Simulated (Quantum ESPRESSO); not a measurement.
## Relaxation of cell and atoms of BiCCl (part 1 of 2)

System: BiCCl (P6₃/mmc, 6 atoms in the cell).
Method: Kohn-Sham DFT of a periodic cell, revPBE, SSSP 1.3 efficiency PBE, no spin polarisation (Quantum ESPRESSO 7.5).

The structure was made by swapping elements on the sites of another compound; it need not be a known phase.

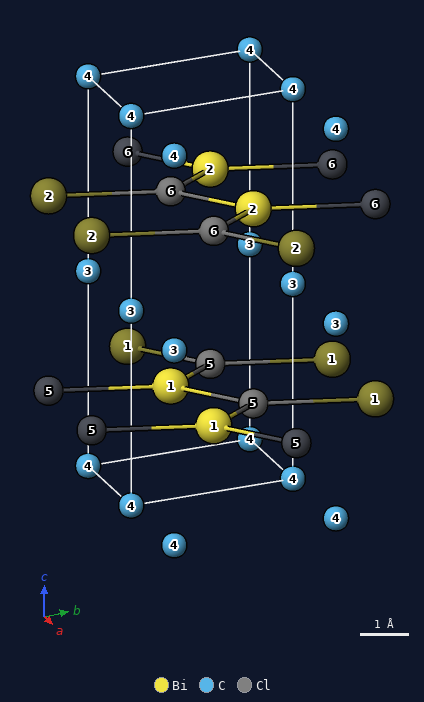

Figure 1. The structure (ball-and-stick view of the cell of the calculation, repeated 2 × 1 × 1, seen slightly off an axis; neighbours outside the cell are drawn fainter; atoms are numbered from 1 in the order of the input). An atom can appear more than once, as a periodic image.

## Key numbers

| quantity | value |
| --- | --- |
| outcome | converged |
| space group (tolerance 0.01 Å) | P6₃/mmc (194) |
| electrons treated | 52 |
| free energy | −6442.1142 eV |
| Fermi energy | 8.784 eV |
| gap on the k-point mesh | none (metallic) |
| pressure | −0.05 GPa |
| final volume | 124.61 Å³ |
| largest force (length of the vector) at the end | under 0.001 eV/Å |
| final cell | a = 4.912 Å, b = 4.912 Å, c = 5.964 Å, α = 90.00°, β = 90.00°, γ = 120.00° |
| hardware | 1 thread of AMD EPYC (Zen 5), 16 GiB of memory available, shared host |
| wall time | 8.3 min |
| peak memory | 0.63 GiB |

## Notes

Further notes kept with the run: potentials made for another functional. Notes on the run: negative rho. Points of doubt noted for this run: coarse mesh; potentials made for another functional. Spin–orbit coupling is left out, which matters for Bi. The k-point mesh is coarse for a cell of this size, so the results may not be converged.

## The input
```
&CONTROL
  calculation = 'vc-relax'
  prefix = 'pwscf'
  outdir = './tmp'
  pseudo_dir = './pseudo'
  tprnfor = .true.
  tstress = .true.
  disk_io = 'low'
  nstep = 40
  forc_conv_thr = 0.0004
  etot_conv_thr = 1d-05
/
&SYSTEM
  ibrav = 0
  nat = 6
  ntyp = 3
  ecutwfc = 55
  ecutrho = 440
  nbnd = 36
  input_dft = 'revpbe'
  occupations = 'smearing'
  smearing = 'fd'
  degauss = 0.00999582
/
&ELECTRONS
  conv_thr = 1.2d-09
  electron_maxstep = 120
  mixing_beta = 0.5
/
&IONS
  ion_dynamics = 'bfgs'
/
&CELL
  cell_dynamics = 'bfgs'
  press = 0
  press_conv_thr = 0.3
/
ATOMIC_SPECIES
Bi   208.9804 Bi_pbe_v1.uspp.F.UPF
C     12.0110 C.pbe-n-kjpaw_psl.1.0.0.UPF
Cl    35.4500 cl_pbe_v1.4.uspp.F.UPF
CELL_PARAMETERS bohr
   8.5797346077    0.0000000000    0.0000000000
  -4.2898672944    7.4302681200    0.0000000000
   0.0000000000    0.0000000000   15.7601794034
ATOMIC_POSITIONS bohr
Bi     4.2898673499    2.4767560152    3.9400448508
Bi    -0.0000000366    4.9535121048   11.8201345525
C      0.0000000000    0.0000000000    7.8800897017
C      0.0000000000    0.0000000000    0.0000000000
Cl    -0.0000000366    4.9535121048    3.9400448508
Cl     4.2898673499    2.4767560152   11.8201345525
K_POINTS automatic
3 3 2 0 0 0
```

Run as:
```bash
OMP_NUM_THREADS=1 pw.x -in pw.in > pw.out
```

## Log
```
This program is part of the open-source Quantum ESPRESSO suite
     for quantum simulation of materials; please cite
         "P. Giannozzi et al., J. Phys.:Condens. Matter 21 395502 (2009);
         "P. Giannozzi et al., J. Phys.:Condens. Matter 29 465901 (2017);
         "P. Giannozzi et al., J. Chem. Phys. 152 154105 (2020);
          URL
     in publications or presentations arising from this work. More details at

     file C.pbe-n-kjpaw_psl.1.0.0.UPF: wavefunction(s)  2S 2P renormalized

     IMPORTANT: XC functional enforced from input :
     Exchange-correlation= REVPBE
                           (   1   4   4   4   0   0   0)
     Any further DFT definition will be discarded
     Please, verify this is what you really want

     Message from routine setup:
     using ibrav=0 with symmetry is DISCOURAGED, use correct ibrav instead

     G-vector sticks info
     --------------------
     sticks:   dense  smooth     PW     G-vecs:    dense   smooth      PW
     Sum        2233    1123    313               156897    55305    8511

     Using Slab Decomposition

     bravais-lattice index     =            0
     lattice parameter (alat)  =       8.5797  a.u.
     unit-cell volume          =    1004.7072 (a.u.)^3
     number of atoms/cell      =            6
     number of atomic types    =            3
     number of electrons       =        52.00
     number of Kohn-Sham states=           36
     kinetic-energy cutoff     =      55.0000  Ry
     charge density cutoff     =     440.0000  Ry
     scf convergence threshold =      1.2E-09
     mixing beta               =       0.5000
     number of iterations used =            8  plain     mixing
     energy convergence thresh.=      1.0E-05
     force convergence thresh. =      4.0E-04
     press convergence thresh. =      3.0E-01
     Exchange-correlation= REVPBE
                           (   1   4   4   4   0   0   0)
     nstep                     =           40

     celldm(1)=   8.579735  celldm(2)=   0.000000  celldm(3)=   0.000000
     celldm(4)=   0.000000  celldm(5)=   0.000000  celldm(6)=   0.000000

     crystal axes: (cart. coord. in units of alat)
               a(1) = (   1.000000   0.000000   0.000000 )
               a(2) = (  -0.500000   0.866025   0.000000 )
               a(3) = (   0.000000   0.000000   1.836908 )

     reciprocal axes: (cart. coord. in units 2 pi/alat)
               b(1) = (  1.000000  0.577350 -0.000000 )
               b(2) = (  0.000000  1.154701  0.000000 )
               b(3) = (  0.000000 -0.000000  0.544393 )

     PseudoPot. # 1 for Bi read from file:
     Bi_pbe_v1.uspp.F.UPF
     Pseudo is Ultrasoft + core correction, Zval = 15.0
     Generated by new atomic code, or converted to UPF format
     Using radial grid of  899 points,  6 beta functions with:
                l(1) =   0
                l(2) =   0
                l(3) =   1
                l(4) =   1
                l(5) =   2
                l(6) =   2
     Q(r) pseudized with  6 coefficients,  rinner =    1.000   1.000   1.000
                                                       1.000   1.000

     PseudoPot. # 2 for C  read from file:
     C.pbe-n-kjpaw_psl.1.0.0.UPF
     Pseudo is Projector augmented-wave + core cor, Zval =  4.0
     Generated using "atomic" code by A. Dal Corso  v.5.1
     Shape of augmentation charge: PSQ
     Using radial grid of 1073 points,  4 beta functions with:
                l(1) =   0
                l(2) =   0
                l(3) =   1
                l(4) =   1
     Q(r) pseudized with 0 coefficients

     PseudoPot. # 3 for Cl read from file:
     cl_pbe_v1.4.uspp.F.UPF
     Pseudo is Ultrasoft + core correction, Zval =  7.0
     Generated by new atomic code, or converted to UPF format
     Using radial grid of  909 points,  6 beta functions with:
                l(1) =   0
                l(2) =   0
                l(3) =   1
                l(4) =   1
                l(5) =   2
                l(6) =   2
     Q(r) pseudized with  8 coefficients,  rinner =    1.300   1.300   1.300
                                                       1.300   1.300

     atomic species   valence    mass     pseudopotential
     Bi               15.00   208.98040     Bi( 1.00)
     C                 4.00    12.01100     C ( 1.00)
     Cl                7.00    35.45000     Cl( 1.00)

     24 Sym. Ops., with inversion, found (12 have fractional translation)

   Cartesian axes

     site n.     atom                  positions (alat units)
         1        Bi     tau(   1) = (   0.5000000   0.2886751   0.4592269  )
         2        Bi     tau(   2) = (  -0.0000000   0.5773503   1.3776807  )
         3        C      tau(   3) = (   0.0000000   0.0000000   0.9184538  )
         4        C      tau(   4) = (   0.0000000   0.0000000   0.0000000  )
         5        Cl     tau(   5) = (  -0.0000000   0.5773503   0.4592269  )
         6        Cl     tau(   6) = (   0.5000000   0.2886751   1.3776807  )

     number of k points=     6  Fermi-Dirac smearing, width (Ry)=  0.0100
                       cart. coord. in units 2pi/alat
        k(    1) = (   0.0000000   0.0000000   0.0000000), wk =   0.1111111
        k(    2) = (   0.0000000   0.0000000  -0.2721966), wk =   0.1111111
        k(    3) = (   0.0000000   0.3849002   0.0000000), wk =   0.6666667
        k(    4) = (   0.0000000   0.3849002  -0.2721966), wk =   0.6666667
        k(    5) = (   0.3333333   0.5773503   0.0000000), wk =   0.2222222
        k(    6) = (   0.3333333   0.5773503  -0.2721966), wk =   0.2222222

     Dense  grid:   156897 G-vectors     FFT dimensions: (  60,  60, 108)

     Smooth grid:    55305 G-vectors     FFT dimensions: (  45,  45,  80)

     Check: negative core charge=   -0.000002

     Initial potential from superposition of free atoms

     starting charge      49.9998, renormalised to      52.0000

     negative rho (up, down):  1.176E-01 0.000E+00
     Starting wfcs are   34 randomized atomic wfcs +    2 random wfcs

     Self-consistent Calculation

     iteration #  1     ecut=    55.00 Ry     beta= 0.50
     Davidson diagonalization with overlap
     ethr =  1.00E-02,  avg # of iterations =  6.0

     negative rho (up, down):  1.099E-01 0.000E+00

     total energy              =    -472.72949207 Ry
     estimated scf accuracy    <       1.56864661 Ry

     iteration #  2     ecut=    55.00 Ry     beta= 0.50
     Davidson diagonalization with overlap
     ethr =  3.02E-03,  avg # of iterations =  2.2

     negative rho (up, down):  1.128E-01 0.000E+00

     total energy              =    -472.92715333 Ry
     estimated scf accuracy    <       3.24583904 Ry

     iteration #  3     ecut=    55.00 Ry     beta= 0.50
     Davidson diagonalization with overlap
     ethr =  3.02E-03,  avg # of iterations =  2.5

     negative rho (up, down):  1.116E-01 0.000E+00

     total energy              =    -473.34877809 Ry
     estimated scf accuracy    <       0.05967176 Ry

     iteration #  4     ecut=    55.00 Ry     beta= 0.50
     Davidson diagonalization with overlap
     ethr =  1.15E-04,  avg # of iterations =  3.8

     negative rho (up, down):  1.115E-01 0.000E+00

     total energy              =    -473.35764084 Ry
     estimated scf accuracy    <       0.00331233 Ry

     iteration #  5     ecut=    55.00 Ry     beta= 0.50
     Davidson diagonalization with overlap
     ethr =  6.37E-06,  avg # of iterations =  7.7

     negative rho (up, down):  1.116E-01 0.000E+00

     total energy              =    -473.35831939 Ry
     estimated scf accuracy    <       0.00066259 Ry

     iteration #  6     ecut=    55.00 Ry     beta= 0.50
     Davidson diagonalization with overlap
     ethr =  1.27E-06,  avg # of iterations =  2.0

     negative rho (up, down):  1.116E-01 0.000E+00

     total energy              =    -473.35845430 Ry
     estimated scf accuracy    <       0.00008467 Ry

     iteration #  7     ecut=    55.00 Ry     beta= 0.50
     Davidson diagonalization with overlap
     ethr =  1.63E-07,  avg # of iterations =  3.0

     negative rho (up, down):  1.116E-01 0.000E+00

     total energy              =    -473.35847076 Ry
     estimated scf accuracy    <       0.00000256 Ry

     iteration #  8     ecut=    55.00 Ry     beta= 0.50
     Davidson diagonalization with overlap
     ethr =  4.93E-09,  avg # of iterations =  5.0

     negative rho (up, down):  1.116E-01 0.000E+00

     total energy              =    -473.35847220 Ry
     estimated scf accuracy    <       0.00000139 Ry

     iteration #  9     ecut=    55.00 Ry     beta= 0.50
     Davidson diagonalization with overlap
     ethr =  2.67E-09,  avg # of iterations =  2.2

     negative rho (up, down):  1.116E-01 0.000E+00

     total energy              =    -473.35847247 Ry
     estimated scf accuracy    <       0.00000030 Ry

     iteration # 10     ecut=    55.00 Ry     beta= 0.50
     Davidson diagonalization with overlap
     ethr =  5.85E-10,  avg # of iterations =  1.0

     negative rho (up, down):  1.116E-01 0.000E+00

     total energy              =    -473.35847248 Ry
     estimated scf accuracy    <       0.00000004 Ry

[... 132 further cycles ...]
     iteration #  4     ecut=    55.00 Ry     beta= 0.50
     Davidson diagonalization with overlap
     ethr =  1.37E-04,  avg # of iterations =  2.7

     negative rho (up, down):  1.103E-01 0.000E+00

     total energy              =    -473.48584482 Ry
     estimated scf accuracy    <       0.00356781 Ry

     iteration #  5     ecut=    55.00 Ry     beta= 0.50
     Davidson diagonalization with overlap
     ethr =  6.86E-06,  avg # of iterations =  4.0

     negative rho (up, down):  1.104E-01 0.000E+00
```
